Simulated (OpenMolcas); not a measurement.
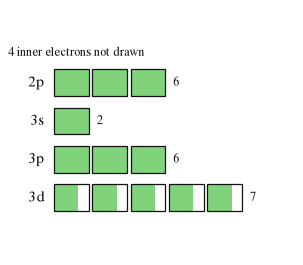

*The outer shells of the leading configuration of the lowest level: a box for each of the 2l + 1 orbitals, shaded by the share of the shell that is filled, with the electron count at the right.*

Multiconfigurational calculation for Ni³⁺

Ni³⁺, among 2 point charges of −2 e at 2.13 Å, linear (D∞h), whose field is part of the energies. Computed at this level: state-averaged CASSCF, active space 7 electrons in the shell 3d, basis ANO-RCC-VDZP, DKH2 scalar Hamiltonian, spin-orbit coupling by RASSI with atomic mean-field integrals (OpenMolcas).

### The input
```
&GATEWAY
Coord
1

Ni 0.0 0.0 0.0
Basis=ANO-RCC-VDZP
Group=XYZ
NoMove
AngMom=0.0 0.0 0.0
AMFI
XField
1 Angstrom 0
0.000000 0.000000 2.130000 -2.000000
&SEWARD
&RASSCF
FileOrb=start.orb
Symmetry=1
Spin=4
nActEl=7 0 0
Inactive=3 6
Ras2=5 0
CIRoot=10 10 1
SDav=10
CIMx=300
Iter=120 100
PrWF=0.3
OrbListing=Nothing
MaxOrb=0
>>> COPY $Project.JobIph JOB001
&RASSCF
FileOrb=start.orb
Symmetry=1
Spin=2
nActEl=7 0 0
Inactive=3 6
Ras2=5 0
CIRoot=40 40 1
SDav=40
CIMx=300
Iter=120 100
PrWF=0.3
OrbListing=Nothing
MaxOrb=0
>>> COPY $Project.JobIph JOB002
&RASSI
NrOfJobIphs=2 10 40
1 2 3 4 5 6 7 8 9 10
1 2 3 4 5 6 7 8 9 10 11 12 13 14 15 16 17 18 19 20 21 22 23 24 25 26 27
28 29 30 31 32 33 34 35 36 37 38 39 40
IphNames
JOB001
JOB002
EJob
SpinOrbit
DIPRint=1.0
SOCoupling=1000.0
Subsets=2
Property=9
'ANGMOM' 1 'ANGMOM' 2 'ANGMOM' 3 'MLTPL  1' 1 'MLTPL  1' 2 'MLTPL  1' 3
'AMFI' 1 'AMFI' 2 'AMFI' 3
SOProperty=3
'ANGMOM' 1 'ANGMOM' 2 'ANGMOM' 3
```

The file start.orb holds starting orbitals from an earlier step. A driver script formed the levels outside the program, from RASSI's spin-orbit matrix and the active-space energies, averaged over the components of each term or state.

Run as:
```bash
OMP_NUM_THREADS=1 MOLCAS_MEM=1689 MOLCAS_PROJECT=a pymolcas a.inp > a.log  # once for each step of the input, in one work folder
```

### Log (extracts)
```
--- SEWARD ---
Basis set label: NI.ANO-RCC...5S4P2D1F.

      Electronic valence basis set:
      ------------------
      Associated Effective Charge  28.000000 au
      Associated Actual Charge     28.000000 au
      Nuclear Model: Point charge

      Shell  nPrim  nBasis  Cartesian Spherical Contaminant
         s      21       5        X
         p      15       4        X
         d      10       2                 X
         f       6       1                 X
                  Relativistic Douglas-Kroll-Hess integrals:
                    - DKH order of Hamiltonian: 2
                    - DKH order of Properties : 0
                  Atomic mean-field integrals
--- RASSCF ---
Wave function specifications:
      -----------------------------

      Number of closed shell electrons          18
      Number of electrons in active shells       7
      Max number of holes in RAS1 space          0
      Max nr of electrons in RAS3 space          0
      Number of inactive orbitals                9
      Number of active orbitals                  5
      Number of secondary orbitals              20
      Spin quantum number                      1.5
      State symmetry                             1
Orbital specifications:
      -----------------------

      Symmetry species                           1   2
                                                ag  au
      Frozen orbitals                            0   0
      Inactive orbitals                          3   6
      Active orbitals                            5   0
      RAS1 orbitals                              0   0
      RAS2 orbitals                              5   0
      RAS3 orbitals                              0   0
      Secondary orbitals                         7  13
      Deleted orbitals                           0   0
      Number of basis functions                 15  19
      Number of CSFs                            10
      Number of root(s) required                10
      Iter CI   SX   CI       RASSCF       Energy    max ROT     max BLB   max BLB  Level Ln srch  Step   QN
          iter iter root      energy       change     param      element    value   shift minimum  type update
 Nr of preliminary CI iterations:   1
      Total energies have been shifted. Add                -1000.00 au
        1   1    7    0  -519.50454293    0.00E+00  -1.68E-01*   6  13 1  6.86E-01*  0.00   0.00    SX    NO
        2   1    7    0  -519.82194072   -3.17E-01* -8.20E-02    5  11 2  4.32E-01*  0.00   0.00    SX    NO
        3   1    6    0  -519.86234829   -4.04E-02* -6.42E-02    6  12 2 -2.35E-01*  0.00   0.00    SX    NO
        4   1    7    0  -519.88408539   -2.17E-02* -4.81E-02    5  11 2  1.85E-01*  0.00   0.00    SX    NO
        5   1    6    0  -519.89278438   -8.70E-03*  1.93E-02    6  12 2 -1.40E-01*  0.00   0.56    LS   YES
        6   1    6    0  -519.90782767   -1.50E-02* -2.25E-03    7  14 1  1.08E-02*  0.00   1.10    QN   YES
        7   1    5    0  -519.90795513   -1.27E-04* -9.98E-05    5  11 2  9.28E-04*  0.00   0.98    QN   YES
        8   1    4    0  -519.90795540   -2.75E-07*  1.61E-05    5  11 2  1.01E-04*  0.00   1.10    QN   YES
        9   1    3    0  -519.90795541   -4.41E-09   1.87E-06    6  13 1  3.26E-06   0.00   1.01    QN   YES
      Convergence after  9 iterations
       10   1    3    0  -519.90795541   -1.09E-11   1.87E-06    6  10 1 -2.65E-07   0.00   1.01    QN   YES
      Natural orbitals and occupation numbers for root  1
      sym 1:   1.500000   1.500000   1.000000   1.500000   1.500000
      Natural orbitals and occupation numbers for root  2
      sym 1:   1.500000   1.500000   1.000000   1.500000   1.500000
      Natural orbitals and occupation numbers for root  3
      sym 1:   1.483357   1.516643   1.000000   1.516643   1.483357
::    RASSCF root number  1 Total energy:  -1519.94739882
::    RASSCF root number  2 Total energy:  -1519.94739882
::    RASSCF root number  3 Total energy:  -1519.93804838
::    RASSCF root number  4 Total energy:  -1519.93505717
::    RASSCF root number  5 Total energy:  -1519.93505717
::    RASSCF root number  6 Total energy:  -1519.93456152
::    RASSCF root number  7 Total energy:  -1519.93456152
::    RASSCF root number  8 Total energy:  -1519.86127694
::    RASSCF root number  9 Total energy:  -1519.82309685
::    RASSCF root number 10 Total energy:  -1519.82309685
--- RASSCF ---
Wave function specifications:
      -----------------------------

      Number of closed shell electrons          18
      Number of electrons in active shells       7
      Max number of holes in RAS1 space          0
      Max nr of electrons in RAS3 space          0
      Number of inactive orbitals                9
      Number of active orbitals                  5
      Number of secondary orbitals              20
      Spin quantum number                      0.5
      State symmetry                             1
Orbital specifications:
      -----------------------

      Symmetry species                           1   2
                                                ag  au
      Frozen orbitals                            0   0
      Inactive orbitals                          3   6
      Active orbitals                            5   0
      RAS1 orbitals                              0   0
      RAS2 orbitals                              5   0
      RAS3 orbitals                              0   0
      Secondary orbitals                         7  13
      Deleted orbitals                           0   0
      Number of basis functions                 15  19
      Number of CSFs                            40
      Number of root(s) required                40
      Iter CI   SX   CI       RASSCF       Energy    max ROT     max BLB   max BLB  Level Ln srch  Step   QN
          iter iter root      energy       change     param      element    value   shift minimum  type update
 Nr of preliminary CI iterations:   1
      Total energies have been shifted. Add                -1000.00 au
        1   1    5    0  -519.76855702    0.00E+00   6.17E-03    7  14 1 -1.82E-02*  0.00   0.00    SX    NO
        2   1    6    0  -519.76879036   -2.33E-04* -3.54E-03    6  12 2 -1.68E-02*  0.00   0.00    SX    NO
        3   1    6    0  -519.76884883   -5.85E-05* -3.06E-03    6  12 2  1.12E-02*  0.00   0.00    SX    NO
        4   1    6    0  -519.76888406   -3.52E-05*  2.44E-03    6  12 2 -9.36E-03*  0.00   0.00    SX    NO
        5   1    6    0  -519.76890727   -2.32E-05*  1.08E-03    6  12 2  7.50E-03*  0.00   0.55    LS   YES
        6   1    4    0  -519.76895006   -4.28E-05* -7.61E-06    7  14 1 -3.61E-05   0.00   1.01    QN   YES
        7   1    3    0  -519.76895006   -1.52E-09   7.18E-07    6  12 2 -3.86E-06   0.00   1.04    QN   YES
      Convergence after  7 iterations
        8   1    3    0  -519.76895006   -1.23E-11   7.18E-07    6  12 2 -6.08E-07   0.00   1.04    QN   YES
      Natural orbitals and occupation numbers for root  1
      sym 1:   1.266203   0.713471   1.674772   1.670783   1.674772
      Natural orbitals and occupation numbers for root  2
      sym 1:   1.266203   0.713471   1.674772   1.670783   1.674772
      Natural orbitals and occupation numbers for root  3
      sym 1:   1.568544   1.156014   1.328224   1.550221   1.396996
::    RASSCF root number  1 Total energy:  -1519.84692565
::    RASSCF root number  2 Total energy:  -1519.84692565
::    RASSCF root number  3 Total energy:  -1519.84674431
::    RASSCF root number  4 Total energy:  -1519.84674431
::    RASSCF root number  5 Total energy:  -1519.84622288
::    RASSCF root number  6 Total energy:  -1519.84217797
::    RASSCF root number  7 Total energy:  -1519.84217797
::    RASSCF root number  8 Total energy:  -1519.83355669
::    RASSCF root number  9 Total energy:  -1519.83355669
::    RASSCF root number 10 Total energy:  -1519.83066728
::    RASSCF root number 11 Total energy:  -1519.82831079
::    RASSCF root number 12 Total energy:  -1519.82831079
::    RASSCF root number 13 Total energy:  -1519.82181322
::    RASSCF root number 14 Total energy:  -1519.82181322
::    RASSCF root number 15 Total energy:  -1519.82092699
::    RASSCF root number 16 Total energy:  -1519.82092699
::    RASSCF root number 17 Total energy:  -1519.81032502
::    RASSCF root number 18 Total energy:  -1519.81032502
::    RASSCF root number 19 Total energy:  -1519.80732554
::    RASSCF root number 20 Total energy:  -1519.80732554
::    RASSCF root number 21 Total energy:  -1519.80192987
::    RASSCF root number 22 Total energy:  -1519.79630891
::    RASSCF root number 23 Total energy:  -1519.79630891
::    RASSCF root number 24 Total energy:  -1519.78841644
::    RASSCF root number 25 Total energy:  -1519.78686519
::    RASSCF root number 26 Total energy:  -1519.78686519
::    RASSCF root number 27 Total energy:  -1519.77902883
::    RASSCF root number 28 Total energy:  -1519.77902883
::    RASSCF root number 29 Total energy:  -1519.71448252
::    RASSCF root number 30 Total energy:  -1519.71179884
--- RASSI ---
SPIN-FREE ENERGIES:
  (Shifted by EMIN (a.u.) =      -1519.9473988195)

 SF State       Relative EMIN(au)   Rel lowest level(eV)    D:o, cm**(-1)      L_eff

     1             0.0000000000        0.0000000000              0.0000         3.0
     2             0.0000000000        0.0000000000              0.0000         3.0
     3             0.0093504388        0.2544384017           2052.1841         2.9
     4             0.0123416465        0.3358333092           2708.6783         3.0
     5             0.0123416465        0.3358333092           2708.6783         3.0
     6             0.0128372955        0.3493206069           2817.4607         3.0
     7             0.0128372955        0.3493206069           2817.4607         3.0
     8             0.0861218781        2.3434956880          18901.5674         1.3
    11             0.1004731712        2.7340142677          22051.3122         4.0
    12             0.1004731712        2.7340142677          22051.3122         4.0
    13             0.1006545106        2.7389487648          22091.1116         4.0
    14             0.1006545106        2.7389487648          22091.1116         4.0
    15             0.1011759413        2.7531376176          22205.5524         4.0
    16             0.1052208495        2.8632051781          23093.3072         4.0
    17             0.1052208495        2.8632051781          23093.3072         4.0
    18             0.1138421303        3.0978021775          24985.4596         4.0
    19             0.1138421303        3.0978021775          24985.4596         4.0
    20             0.1167315365        3.1764269274          25619.6109         4.9
    21             0.1190880245        3.2405502321          26136.8003         4.7
    22             0.1190880245        3.2405502321          26136.8003         4.7
     9             0.1243019705        3.3824289307          27281.1292         1.1
    10             0.1243019705        3.3824289307          27281.1292         1.1
    23             0.1255855953        3.4173581397          27562.8522         4.7
    24             0.1255855953        3.4173581397          27562.8522         4.7
    25             0.1264718339        3.4414739226          27757.3591         1.7
    26             0.1264718339        3.4414739226          27757.3591         1.7
    27             0.1370737993        3.7299680961          30084.2216         4.9
    28             0.1370737993        3.7299680961          30084.2216         4.9
    29             0.1400732835        3.8115882193          30742.5323         2.5
    30             0.1400732835        3.8115882193          30742.5323         2.5
    31             0.1454689474        3.9584117134          31926.7436         1.2
    32             0.1510899137        4.1113660003          33160.4031         5.0
    33             0.1510899137        4.1113660003          33160.4031         5.0
    34             0.1589823782        4.3261309007          34892.5989         2.0
    35             0.1605336256        4.3683424903          35233.0583         2.0
    36             0.1605336256        4.3683424903          35233.0583         2.0
    37             0.1683699853        4.5815807029          36952.9405         5.0
    38             0.1683699853        4.5815807029          36952.9405         5.0
    39             0.2329163036        6.3379755003          51119.2199         3.1
    40             0.2355999770        6.4110019735          51708.2181         3.0
Eigenvalues of complex Hamiltonian:
   -----------------------------------
  (Shifted by EMIN (a.u.) =      -1519.9473988195)

 SO State       Relative EMIN(au)   Rel lowest level(eV)    D:o, cm**(-1)     J-value

     1            -0.0055482547        0.0000000000              0.0000         1.7
     2            -0.0055482547        0.0000000000              0.0000         1.7
     3            -0.0025152603        0.0825319815            665.6653         2.5
     4            -0.0025152603        0.0825319815            665.6653         2.5
     5             0.0006648475        0.1690671228           1363.6183         2.7
     6             0.0006648475        0.1690671228           1363.6183         2.7
     7             0.0040210569        0.2603942347           2100.2211         2.7
     8             0.0040210569        0.2603942347           2100.2211         2.7
     9             0.0052296206        0.2932809265           2365.4702         4.3
    10             0.0052296206        0.2932809265           2365.4702         4.3
    11             0.0062558241        0.3212053463           2590.6958         3.7
    12             0.0062558241        0.3212053463           2590.6958         3.7
    13             0.0081235128        0.3720277456           3000.6061         3.4
    14             0.0081235128        0.3720277456           3000.6061         3.4
    15             0.0097111602        0.4152298323           3349.0545         2.3
    16             0.0097111602        0.4152298323           3349.0545         2.3
    17             0.0117040382        0.4694588052           3786.4406         2.9
    18             0.0117040382        0.4694588052           3786.4406         2.9
    19             0.0120415276        0.4786423600           3860.5110         3.4
    20             0.0120415276        0.4786423600           3860.5110         3.4
    21             0.0146172048        0.5487301082           4425.8068         1.8
    22             0.0146172048        0.5487301082           4425.8068         1.8
    23             0.0157562540        0.5797252153           4675.7992         2.4
    24             0.0157562540        0.5797252153           4675.7992         2.4
    25             0.0173012201        0.6217658850           5014.8801         1.6
    26             0.0173012201        0.6217658850           5014.8801         1.6
    27             0.0185726108        0.6563621873           5293.9181         1.6
    28             0.0185726108        0.6563621873           5293.9181         1.6
    29             0.0853440670        2.4733060723          19948.5588         1.7
    30             0.0853440670        2.4733060723          19948.5588         1.7
    31             0.0855915355        2.4800400323          20002.8718         2.2
    32             0.0855915355        2.4800400323          20002.8718         2.2
    33             0.0975122932        2.8044203764          22619.1758         4.2
    34             0.0975122932        2.8044203764          22619.1758         4.2
    35             0.0975557861        2.8056038771          22628.7213         3.7
    36             0.0975557861        2.8056038771          22628.7213         3.7
    37             0.0985963238        2.8339183511          22857.0930         4.4
    38             0.0985963238        2.8339183511          22857.0930         4.4
    39             0.1022228805        2.9326019855          23653.0302         3.0
    40             0.1022228805        2.9326019855          23653.0302         3.0
    41             0.1033857662        2.9642457183          23908.2541         3.5
Weights of the five most important spin-orbit-free states for each spin-orbit state.

 SO State  Total energy (au)           Spin-free states, spin, and weights
 -------------------------------------------------------------------------------------------------------
    1        -0.005548       2 1.5  0.4989    1 1.5  0.4989   18 0.5  0.0011   19 0.5  0.0011   33 0.5  0.0000
    2        -0.005548       1 1.5  0.4989    2 1.5  0.4989   18 0.5  0.0011   19 0.5  0.0011   33 0.5  0.0000
    3        -0.002515       2 1.5  0.4746    1 1.5  0.4746    6 1.5  0.0246    7 1.5  0.0246   17 0.5  0.0005
    4        -0.002515       2 1.5  0.4746    1 1.5  0.4746    6 1.5  0.0246    7 1.5  0.0246   17 0.5  0.0005
    5         0.000665       1 1.5  0.4506    2 1.5  0.4506    6 1.5  0.0427    7 1.5  0.0427    5 1.5  0.0058
    6         0.000665       1 1.5  0.4506    2 1.5  0.4506    6 1.5  0.0427    7 1.5  0.0427    4 1.5  0.0058
    7         0.004021       2 1.5  0.3972    1 1.5  0.3972    7 1.5  0.0528    6 1.5  0.0528    3 1.5  0.0324
    8         0.004021       2 1.5  0.3972    1 1.5  0.3972    7 1.5  0.0528    6 1.5  0.0528    3 1.5  0.0324
    9         0.005230       3 1.5  0.6279    5 1.5  0.1728    4 1.5  0.1728    7 1.5  0.0115    6 1.5  0.0115
   10         0.005230       3 1.5  0.6279    5 1.5  0.1728    4 1.5  0.1728    7 1.5  0.0115    6 1.5  0.0115
   11         0.006256       3 1.5  0.4928    4 1.5  0.1676    5 1.5  0.1676    2 1.5  0.0692    1 1.5  0.0692
   12         0.006256       3 1.5  0.4928    5 1.5  0.1676    4 1.5  0.1676    1 1.5  0.0692    2 1.5  0.0692
```

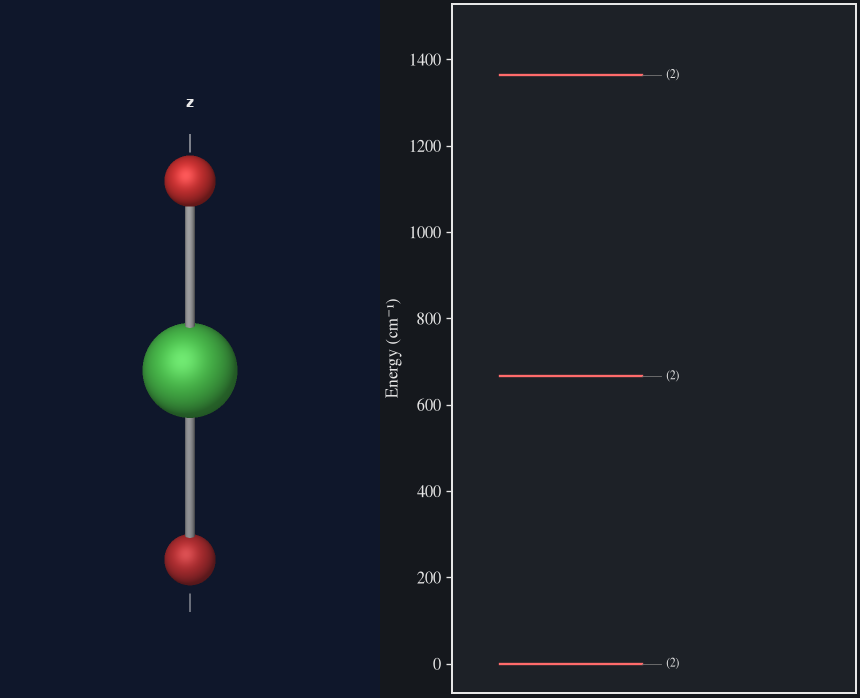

*Ni³⁺ (3d⁷) among 2 point charges of −2 e at 2.13 Å, arranged as: linear (D∞h), with its levels. Labels give the representation in O, Td, D4 or D3 as the site allows (double group for half-integer spin) where it could be assigned and, in brackets, the degeneracy; spin-free states, where drawn, share the zero of the spin-orbit levels.*

The ground level is a Kramers doublet, 100 % from states of spin multiplicity 4. Its principal g values are 0.00, 0.00 and 12.00, easy-axis. The next level lies at 666 cm⁻¹.

### Key numbers

```tsv
quantity	value
outcome	converged
energy of the lowest spin-free term	−1519.94740 hartree
energy of the lowest spin-orbit level	−1519.95295 hartree
largest spread among components of a term	0.0 cm⁻¹
hardware	1 thread of Arm Neoverse V2, 128 GiB of memory available, shared host
wall time	8.8 s
```

### Notes

Without dynamic correlation the splittings between terms come out too large, often by 20 to 50 %. Limits: point charges lack covalency, field too small at true ligand charges; small active space favours high spin, ground spin may be wrong.
